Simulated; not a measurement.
# Fe₃Ga: exchange against distance

Fe₃Ga (space group Pm3̄m, No. 221), a = 3.701 Å. The couplings belong to the ferromagnetic state, computed with PBEsol (a plane-wave cutoff of 420 eV and 10 × 10 × 10 k-points); the moments are 2.41 μB on Fe, counted near the atoms alone. They come from small turns of the moments, whose directions were held while everything else could respond. Energies follow E = −Σ J(ij) e(i)·e(j) over all i ≠ j (each pair enters twice) with unit vectors e; J > 0 favours parallel moments.

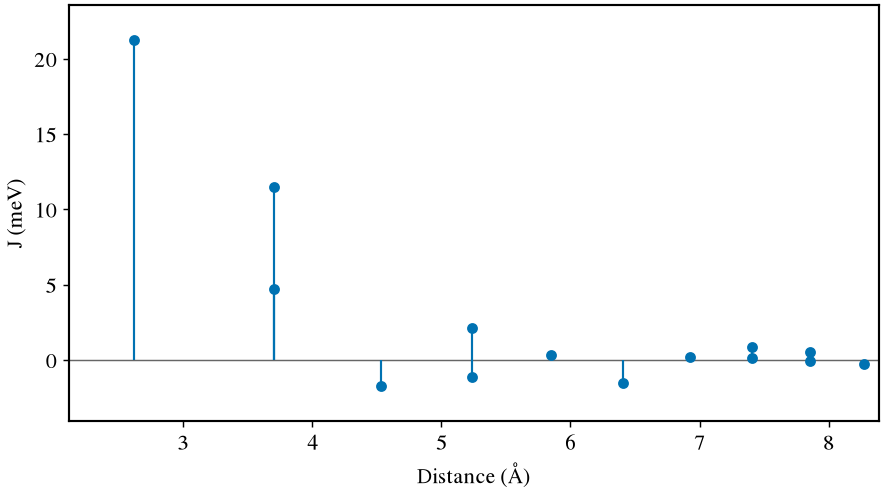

The strongest coupling, 21.2 meV, joins Fe–Fe pairs 2.62 Å apart (8 neighbours) and favours parallel moments. No pair farther apart than 5.23 Å has more than a tenth of the largest coupling. Not all pairs are satisfied: 18 % of the summed |J| works against the order that the crystal takes in this run. As a check, the couplings were set against total energies of other collinear orders: the costliest of the four lies 239.2 meV a magnetic atom above this state in self-consistent runs, and 208.6 meV by the couplings. This is the order of the calculation; it isn't set against experiment here.

Measured cost of the runs behind these results (PBEsol, spin-polarised, GaFe3, cutoff 420 eV), all on 4 threads of Intel Xeon 6975P-C (Granite Rapids), shared host:

| run | atoms | k-mesh | wall time |
| --- | --- | --- | --- |
| SCF | 4 | 10×10×10 | 9.5 s |
| SCF | 8 | 5×10×10 | 6.8 s |
| SCF | 8 | 10×5×10 | 22 s |
| SCF | 8 | 10×10×5 | 12 s |
| SCF, exchange couplings and bands, from a saved state | 4 | 10×10×10 | 2.8 min |

Each time is that of one step. Some steps read the files of earlier runs, which need not all be listed here.
